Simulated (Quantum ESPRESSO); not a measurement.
**PrTe: energy against a fixed spin moment**

Wanted: E(M) for PrTe from a parallel start.

Main program and level: Quantum ESPRESSO 7.5; PBE with U = 6 eV on Pr f (atomic projectors); plane waves with SSSP 1.3 efficiency PBE potentials, no spin-orbit coupling.

## (1) The starting structure

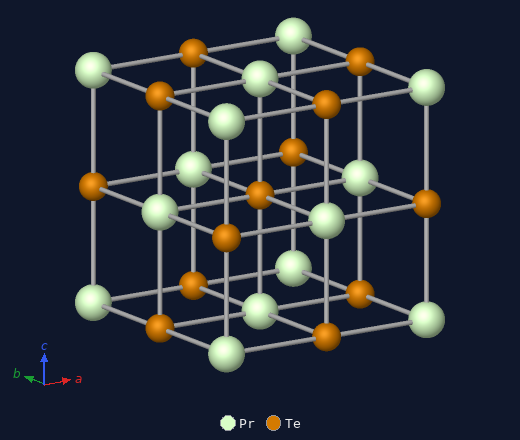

The cell as given, from a free direction (praseodymium light green, tellurium orange). This picture shows the conventional cell, with its axes. Some periodic images of atoms are drawn too.

Structure file:

```cif
data_structure
_symmetry_space_group_name_H-M 'Fm-3m'
_symmetry_Int_Tables_number 225
_cell_length_a 6.3172
_cell_length_b 6.3172
_cell_length_c 6.3172
_cell_angle_alpha 90.000
_cell_angle_beta 90.000
_cell_angle_gamma 90.000
_cell_volume 252.10
loop_
_atom_site_label
_atom_site_type_symbol
_atom_site_symmetry_multiplicity
_atom_site_Wyckoff_symbol
_atom_site_fract_x
_atom_site_fract_y
_atom_site_fract_z
_atom_site_occupancy
Pr1 Pr 4 a 0.00000 0.00000 0.00000 1
Te1 Te 4 b 0.50000 0.00000 0.00000 1
```

The cell comes from the Crystallography Open Database.

The settings of this session are cheaper than careful work needs (see the inputs), so it shows what such settings give, not the properties of the crystal.

## (2) No moment imposed

The input, pw.in:

```
&CONTROL
  calculation = 'scf'
  prefix = 'pwscf'
  outdir = './tmp'
  pseudo_dir = './pseudo'
  disk_io = 'nowf'
  tprnfor = .true.
  tstress = .true.
/
&SYSTEM
  ibrav = 0
  celldm(1) = 8
  nat = 2
  ntyp = 2
  ecutwfc = 50
  ecutrho = 400
  nbnd = 17
  occupations = 'smearing'
  smearing = 'fd'
  degauss = 0.02204959
  nspin = 2
  starting_magnetization(1) = 0.1538
  starting_magnetization(2) = 0
/
&ELECTRONS
  conv_thr = 4d-09
  electron_maxstep = 150
  mixing_beta = 0.3
/
ATOMIC_SPECIES
Pr    140.9077 Pr.paw.z_13.atompaw.wentzcovitch.v1.2.upf
Te    127.6000 Te_pbe_v1.uspp.F.UPF
CELL_PARAMETERS alat
   0.0000000000000    0.7461111171554    0.7461111171554
   0.7461111171554    0.0000000000000    0.7461111171554
   0.7461111171554    0.7461111171554    0.0000000000000
ATOMIC_POSITIONS crystal
Pr      0.0000000000    0.0000000000    0.0000000000
Te      0.5000000000    0.5000000000    0.5000000000
K_POINTS automatic
6 6 6 0 0 0
HUBBARD {atomic}
U Pr-4f 6.0000
```

Launch:

```console
OMP_NUM_THREADS=1 mpirun -n 2 pw.x -nk 2 -in pw.in > pw.out
```

The log of the run:

```text
Program PWSCF v.7.5 starts

     file Pr.paw.z_13.atompaw.wentzcovitch.v1.2.upf: wavefunction(s)  6S 0P 5D 0D 0F renormalized
     Message from routine setup:
     using ibrav=0 with symmetry is DISCOURAGED, use correct ibrav instead

     K-points division:     npool     =       2
     Subspace diagonalization in iterative solution of the eigenvalue problem:

     G-vector sticks info
     --------------------
     sticks:   dense  smooth     PW     G-vecs:    dense   smooth      PW
     Sum        1957     967    295                57313    20179    3287

     Using Slab Decomposition

     bravais-lattice index     =            0
     lattice parameter (alat)  =       8.0000  a.u.
     unit-cell volume          =     425.3148 (a.u.)^3
     number of atoms/cell      =            2
     number of atomic types    =            2
     number of electrons       =        19.00
     number of Kohn-Sham states=           17
     kinetic-energy cutoff     =      50.0000  Ry
     charge density cutoff     =     400.0000  Ry
     scf convergence threshold =      4.0E-09
     mixing beta               =       0.3000
     number of iterations used =            8  plain     mixing
     Exchange-correlation= SLA  PW   PBE  PBE
                           (   1   4   3   4   0   0   0)
     Hubbard projectors: atomic
     Hubbard parameters of DFT+U (Dudarev formulation) in eV:
     U(Pr-4f) =  6.0000

     Internal variables: lda_plus_u =T, lda_plus_u_kind = 0

     Internal variables: orbital_resolved =F, hub_pot_fix =F, apply_U = F

     celldm(1)=   8.000000  celldm(2)=   0.000000  celldm(3)=   0.000000
     celldm(4)=   0.000000  celldm(5)=   0.000000  celldm(6)=   0.000000

     crystal axes: (cart. coord. in units of alat)
               a(1) = (   0.000000   0.746111   0.746111 )
               a(2) = (   0.746111   0.000000   0.746111 )
               a(3) = (   0.746111   0.746111   0.000000 )

     reciprocal axes: (cart. coord. in units 2 pi/alat)
               b(1) = ( -0.670141  0.670141  0.670141 )
               b(2) = (  0.670141 -0.670141  0.670141 )
               b(3) = (  0.670141  0.670141 -0.670141 )

     PseudoPot. # 1 for Pr read from file:
     Pr.paw.z_13.atompaw.wentzcovitch.v1.2.upf
     Pseudo is Projector augmented-wave + core cor, Zval = 13.0
     Generated using ATOMPAW code
     Shape of augmentation charge: BESSEL
     Using radial grid of 1103 points,  8 beta functions with:
                l(1) =   0
                l(2) =   0
                l(3) =   1
                l(4) =   1
                l(5) =   2
                l(6) =   2
                l(7) =   3
                l(8) =   3
     Q(r) pseudized with 0 coefficients

     PseudoPot. # 2 for Te read from file:
     Te_pbe_v1.uspp.F.UPF
     Pseudo is Ultrasoft + core correction, Zval =  6.0
     Generated by new atomic code, or converted to UPF format
     Using radial grid of  891 points,  5 beta functions with:
                l(1) =   0
                l(2) =   0
                l(3) =   1
                l(4) =   1
                l(5) =   2
     Q(r) pseudized with  6 coefficients,  rinner =    1.800   1.800   1.800
                                                       1.800   1.800

     atomic species   valence    mass     pseudopotential
     Pr               13.00   140.90770     Pr( 1.00)
     Te                6.00   127.60000     Te( 1.00)

     Starting magnetic structure
     atomic species   magnetization
     Pr              0.154
     Te              0.000

     48 Sym. Ops., with inversion, found

   Cartesian axes

     site n.     atom                  positions (alat units)
         1        Pr     tau(   1) = (   0.0000000   0.0000000   0.0000000  )
         2        Te     tau(   2) = (   0.7461111   0.7461111   0.7461111  )

     number of k points=    16  Fermi-Dirac smearing, width (Ry)=  0.0220
                       cart. coord. in units 2pi/alat
        k(    1) = (   0.0000000   0.0000000   0.0000000), wk =   0.0046296
        k(    2) = (   0.1116902   0.1116902  -0.1116902), wk =   0.0370370
        k(    3) = (   0.2233805   0.2233805  -0.2233805), wk =   0.0370370
        k(    4) = (  -0.3350707  -0.3350707   0.3350707), wk =   0.0185185
        k(    5) = (   0.2233805   0.0000000  -0.0000000), wk =   0.0277778
        [... 11 further k-points ...]

     Dense  grid:    57313 G-vectors     FFT dimensions: (  54,  54,  54)

     Smooth grid:    20179 G-vectors     FFT dimensions: (  40,  40,  40)

     Generating pointlists ...
     new r_m :   0.3078 (alat units)  2.4622 (a.u.) for type    1
     new r_m :   0.3078 (alat units)  2.4622 (a.u.) for type    2

     Initial potential from superposition of free atoms

     starting charge      18.9924, renormalised to      19.0000

     STARTING HUBBARD OCCUPATIONS:

     =================== HUBBARD OCCUPATIONS ===================
     ------------------------ ATOM    1 ------------------------
     Tr[ns(  1)] (up, down, total) =   2.00000  0.00000  2.00000
     Atomic magnetic moment for atom   1 =   2.00000
     [... lines left out ...]
     Number of occupied Hubbard levels =    2.0000

     Atomic wfc used for Hubbard projectors are NOT orthogonalized

     Starting wfcs are   36 randomized atomic wfcs
     Checking if some PAW data can be deallocated...

     Self-consistent Calculation

     iteration #  1     ecut=    50.00 Ry     beta= 0.30
     Davidson diagonalization with overlap
     ethr =  1.00E-02,  avg # of iterations =  2.0

     =================== HUBBARD OCCUPATIONS ===================
     ------------------------ ATOM    1 ------------------------
     Tr[ns(  1)] (up, down, total) =   2.35783  0.04418  2.40201
     Atomic magnetic moment for atom   1 =   2.31364
     [... lines left out ...]
     Number of occupied Hubbard levels =    2.4020

     Threshold (ethr) on eigenvalues was too large:
     Diagonalizing with lowered threshold

     Davidson diagonalization with overlap
     ethr =  4.15E-04,  avg # of iterations =  4.0

     total energy              =    -534.75197211 Ry
     estimated scf accuracy    <       0.06190038 Ry

     total magnetization       =     2.49 Bohr mag/cell
     absolute magnetization    =     2.57 Bohr mag/cell

     iteration #  2     ecut=    50.00 Ry     beta= 0.30
     Davidson diagonalization with overlap
     ethr =  3.26E-04,  avg # of iterations =  2.5

     total energy              =    -534.76995147 Ry
     estimated scf accuracy    <       0.03149179 Ry

     total magnetization       =     2.40 Bohr mag/cell
     absolute magnetization    =     2.49 Bohr mag/cell

     iteration #  3     ecut=    50.00 Ry     beta= 0.30
     Davidson diagonalization with overlap
     ethr =  1.66E-04,  avg # of iterations =  2.6

     total energy              =    -534.77632902 Ry
     estimated scf accuracy    <       0.03812366 Ry

     total magnetization       =     2.48 Bohr mag/cell
     absolute magnetization    =     2.57 Bohr mag/cell

     [... further iterations left out ...]

     iteration # 16     ecut=    50.00 Ry     beta= 0.30
     Davidson diagonalization with overlap
     ethr =  8.63E-10,  avg # of iterations =  5.9

     total energy              =    -534.79292355 Ry
     estimated scf accuracy    <       0.00000020 Ry

     total magnetization       =     2.43 Bohr mag/cell
     absolute magnetization    =     2.51 Bohr mag/cell

     iteration # 17     ecut=    50.00 Ry     beta= 0.30
     Davidson diagonalization with overlap
     ethr =  8.63E-10,  avg # of iterations =  1.4

     total energy              =    -534.79292357 Ry
     estimated scf accuracy    <       0.00000002 Ry

     total magnetization       =     2.43 Bohr mag/cell
     absolute magnetization    =     2.51 Bohr mag/cell

     iteration # 18     ecut=    50.00 Ry     beta= 0.30
     Davidson diagonalization with overlap
     ethr =  8.37E-11,  avg # of iterations =  4.4

     total energy              =    -534.79292357 Ry
     estimated scf accuracy    <          6.6E-09 Ry

     total magnetization       =     2.43 Bohr mag/cell
     absolute magnetization    =     2.51 Bohr mag/cell

     iteration # 19     ecut=    50.00 Ry     beta= 0.30
     Davidson diagonalization with overlap
     ethr =  3.46E-11,  avg # of iterations =  4.6

     Magnetic moment per site  (integrated on atomic sphere of radius R)
     atom   1 (R=0.308)  charge= 10.5849  magn=  2.2731
     atom   2 (R=0.308)  charge=  4.4827  magn= -0.0378

     End of self-consistent calculation

     =================== HUBBARD OCCUPATIONS ===================
     ------------------------ ATOM    1 ------------------------
     Tr[ns(  1)] (up, down, total) =   2.31707  0.03588  2.35295
     Atomic magnetic moment for atom   1 =   2.28120
     [... lines left out ...]
     Number of occupied Hubbard levels =    2.3529

     [... lines left out ...]
     the Fermi energy is    10.6504 ev

!    total energy              =    -534.79292359 Ry
     estimated scf accuracy    <          1.0E-09 Ry
     smearing contrib. (-TS)   =      -0.09882676 Ry
     internal energy E=F+TS    =    -534.69409682 Ry

     The total energy is F=E-TS. E is the sum of the following terms:
     one-electron contribution =     -16.72757568 Ry
     hartree contribution      =      20.88746508 Ry
     xc contribution           =     -26.72515838 Ry
     ewald contribution        =     -92.97333783 Ry
     Hubbard energy            =       0.32166058 Ry
     one-center paw contrib.   =    -419.47715060 Ry

     total magnetization       =     2.43 Bohr mag/cell
     absolute magnetization    =     2.51 Bohr mag/cell

     convergence has been achieved in  19 iterations

     Forces acting on atoms (cartesian axes, Ry/au):

     atom    1 type  1   force =     0.00000000    0.00000000    0.00000000
     atom    2 type  2   force =     0.00000000    0.00000000    0.00000000

     Total force =     0.000000     Total SCF correction =     0.000000

     Computing stress (Cartesian axis) and pressure

          total   stress  (Ry/bohr**3)                   (kbar)     P=       34.00
   0.00023115   0.00000000   0.00000000           34.00        0.00        0.00
   0.00000000   0.00023115   0.00000000            0.00       34.00        0.00
   0.00000000   0.00000000   0.00023115            0.00        0.00       34.00

=------------------------------------------------------------------------------=
   JOB DONE.
=------------------------------------------------------------------------------=
```

Elapsed: 84 s, on 2 MPI ranks of Arm Neoverse V1, shared host; peak memory 0.7 GiB.

Spin moment in the atom's sphere by atom:

```tsv
atom	spin moment in the atom's sphere (μB)
Pr1	2.27
Te2	-0.04
```

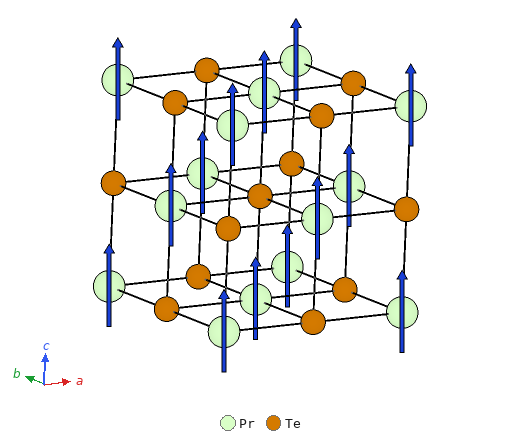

Spin moment in the atom's sphere as arrows, the longest 2.27 μB. Up and down stand for the sign. Arrows give size and sign along the axis of quantisation, drawn up and down the page. Some periodic images of atoms are drawn too.

Numbers from this step:

- smearing term TS: 1.345 eV
- pressure: 3.400 GPa
- magnetization: 2.431 μB
- absolute magnetization: 2.513 μB
- final state: ferromagnetic

## (3) Moment fixed at 0 μB

The two spin channels are filled to separate Fermi energies, so that the total moment meets the target. Half of the up one less the down one is the slope dE/dM.

Changes to pw.in since step 2:

```diff
@@ -16,3 +16,3 @@
   ecutrho = 400
-  nbnd = 17
+  nbnd = 18
   occupations = 'smearing'
@@ -21,4 +21,5 @@
   nspin = 2
-  starting_magnetization(1) = 0.1538
+  starting_magnetization(1) = 0.0077
   starting_magnetization(2) = 0
+  tot_magnetization = 0
 /
```

The log of the run:

```text
     [... lines left out ...]
Program PWSCF v.7.5 starts
     [... lines left out ...]
     number of atoms/cell      =            2
     [... lines left out ...]
     number of electrons       =        19.00 (up:   9.50, down:   9.50)
     number of Kohn-Sham states=           18
     kinetic-energy cutoff     =      50.0000  Ry
     charge density cutoff     =     400.0000  Ry
     scf convergence threshold =      4.0E-09
     [... lines left out ...]
     48 Sym. Ops., with inversion, found
     [... lines left out ...]
     number of k points=    16  Fermi-Dirac smearing, width (Ry)=  0.0220
     [... lines left out ...]
     iteration # 44     ecut=    50.00 Ry     beta= 0.30
     [... lines left out ...]
     Magnetic moment per site  (integrated on atomic sphere of radius R)
     atom   1 (R=0.308)  charge= 10.5187  magn=  0.1698
     atom   2 (R=0.308)  charge=  4.4688  magn= -0.0233
     [... lines left out ...]
     Tr[ns(  1)] (up, down, total) =   1.19413  0.93385  2.12798
     [... lines left out ...]
     the spin up/dw Fermi energies are    10.5719   10.9759 ev
!    total energy              =    -534.69074286 Ry
     estimated scf accuracy    <          5.4E-10 Ry
     smearing contrib. (-TS)   =      -0.13723088 Ry
     [... lines left out ...]
     total magnetization       =     0.00 Bohr mag/cell
     absolute magnetization    =     0.46 Bohr mag/cell
     convergence has been achieved in  44 iterations
     [... lines left out ...]
     Total force =     0.000000     Total SCF correction =     0.000000
     [... lines left out ...]
          total   stress  (Ry/bohr**3)                   (kbar)     P=       11.35
     [... lines left out ...]
```

The job ended after 3.1 min (2 MPI ranks; peak memory 0.71 GiB; 6.2 min of CPU time).

Numbers from this step:

```
magnetization                                 : 0 μB
absolute magnetization                        : 0.462 μB
half the difference of the two Fermi energies : -202 meV
largest moment                                : 0.1698 μB
```

## (4) Moment fixed at 0.547 μB

Changes to pw.in since step 3:

```diff
@@ -21,5 +21,5 @@
   nspin = 2
-  starting_magnetization(1) = 0.0077
+  starting_magnetization(1) = 0.0421
   starting_magnetization(2) = 0
-  tot_magnetization = 0
+  tot_magnetization = 0.547
 /
```

The log of the run:

```text
     [... lines left out ...]
Program PWSCF v.7.5 starts
     [... lines left out ...]
     number of atoms/cell      =            2
     [... lines left out ...]
     number of electrons       =        19.00 (up:   9.77, down:   9.23)
     number of Kohn-Sham states=           18
     kinetic-energy cutoff     =      50.0000  Ry
     charge density cutoff     =     400.0000  Ry
     scf convergence threshold =      4.0E-09
     [... lines left out ...]
     48 Sym. Ops., with inversion, found
     [... lines left out ...]
     number of k points=    16  Fermi-Dirac smearing, width (Ry)=  0.0220
     [... lines left out ...]
     iteration #150     ecut=    50.00 Ry     beta= 0.30
     [... lines left out ...]
     estimated scf accuracy    <       0.00021708 Ry
     total magnetization       =     0.55 Bohr mag/cell
     absolute magnetization    =     2.00 Bohr mag/cell
     [... lines left out ...]
     convergence NOT achieved after 150 iterations: stopping
[key lines of the parts left out:]
total energy              =    -534.71443318 Ry
```

Run time: 9.9 min. Hardware: 2 MPI ranks; peak memory 0.7 GiB.

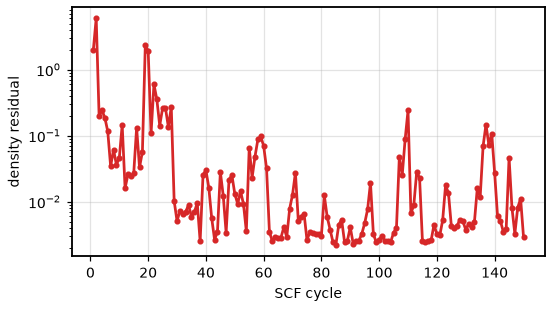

Residual by cycle in this run.

No converged result was reached; the numbers in the log don't describe the system.

After 150 cycles the residual stands at 0.0030, against 0.0035 at cycle 76 and a least value of 0.0022. The cap of 150 cycles in the input ended the loop.

(Continued in part 2 of 2.)

[Logs and program files are shortened in this print: banners, set-up blocks, solver, clock and traceback lines can be left out without a mark of their own.]

[Logs are printed without paths, hosts, clocks, repeated set-up lines and the standing remarks that a program may print on its own settings, such as how far it seeks lower states.]

[Hosts, paths, dates, database ids (printed as entryN), source tags and the programs' standing remarks are cut or masked in the printed files.]

[Where a cell is said to come from a database of computed structures, the database is the Materials Project.]
